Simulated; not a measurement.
System: RaF2, space group Fm-3m.

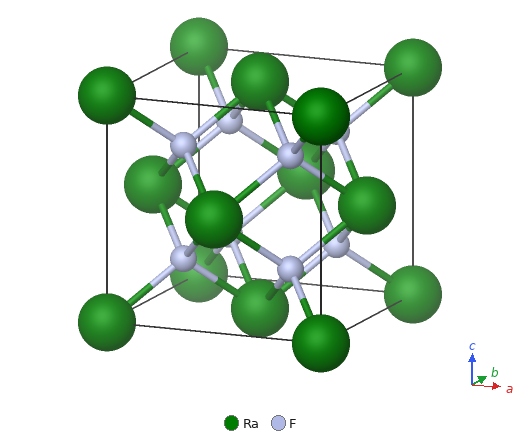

The structure (radium dark green, fluorine light blue). Some periodic images of atoms are drawn too.

```yaml
crystal:
  lattice:
    - [0.00000, 3.18400, 3.18400]
    - [3.18400, 0.00000, 3.18400]
    - [3.18400, 3.18400, 0.00000]
  atoms:
    - { symbol: Ra, position: [0.00000, 0.00000, 0.00000] }
    - { symbol: F, position: [0.25000, 0.25000, 0.25000] }
    - { symbol: F, position: [0.75000, 0.75000, 0.75000] }
```

Computed with an electronic-structure code: DFT PBE, scalar-relativistic, plane waves, PseudoDojo norm-conserving pseudopotentials. Run with cutoff 1142.88 eV, 6×6×6 k-mesh, fixed occupations, search for lower states off, third order supercell 3×3×3, pair cutoff 4.653 Å, distances inside cutoff 3, atoms in the supercell 81, q-mesh of the transport sums 17×17×17, isotopes natural, dipole term asked on, 6×6×6 q-mesh, PAW set nc. The conductivities include the coherence part between close branches; the shares for grains, isotopes, branches and paths are of the relaxation-time populations alone. Cubic couplings among atoms farther apart than the pair cutoff are dropped, and neither the cutoff nor the q-mesh was shown to be converged here.

The database entry behind the starting cell is an old determination (1936), so it need not match the best structure at ambient conditions.

Question: What does the calculation give for the U (Cartesian) at 300 K?

The lightest atom, F, moves most. Symmetry leaves 2 kinds of site among the 3 atoms, and equivalent atoms share their principal values. Mean U (Cartesian) at 300 K: Ra1 0.0088, F2 0.0145 Å².

U (Cartesian) at 300 K (Å²), principal values of the symmetric part by kind of site:

| atom | atoms with these values | low | middle | high | mean |
| --- | --- | --- | --- | --- | --- |
| Ra1 | 1 | 0.0088 | 0.0088 | 0.0088 | 0.0088 |
| F2 | 2 | 0.0145 | 0.0145 | 0.0145 | 0.0145 |

In full for Ra1:

```
0.0088 0.0000 0.0000
0.0000 0.0088 0.0000
0.0000 0.0000 0.0088
```

Measured cost of this study's runs, whether or not they are used above (PBE, RaF2, k-mesh 6×6×6, cutoff 1142.9 eV), all on 1 × NVIDIA GB200 with 18 threads of Arm Neoverse V2, shared host:

| run | atoms | q-mesh | third-order supercell | dense mesh | runs | wall time |
| --- | --- | --- | --- | --- | --- | --- |
| SCF | 3 | – | – | – | 3 | 1.4 s each |
| DFPT phonons | 3 | 3×3×3 | – | – | 1 | 6.1 s |
| finite-displacement phonons and thermal conductivity | 3 in the unit cell | 6×6×6 | 3×3×3 | 17×17×17 | 1 | 7.3 min |

[Logs are printed without paths, hosts, clocks, repeated set-up lines and the standing remarks that a program may print on its own settings, such as how far it seeks lower states.]

[Hosts, paths, dates, database ids (printed as entryN), source tags and the programs' standing remarks are cut or masked in the printed files.]

[A step with changed settings may run another functional than the one named; its input shows which.]
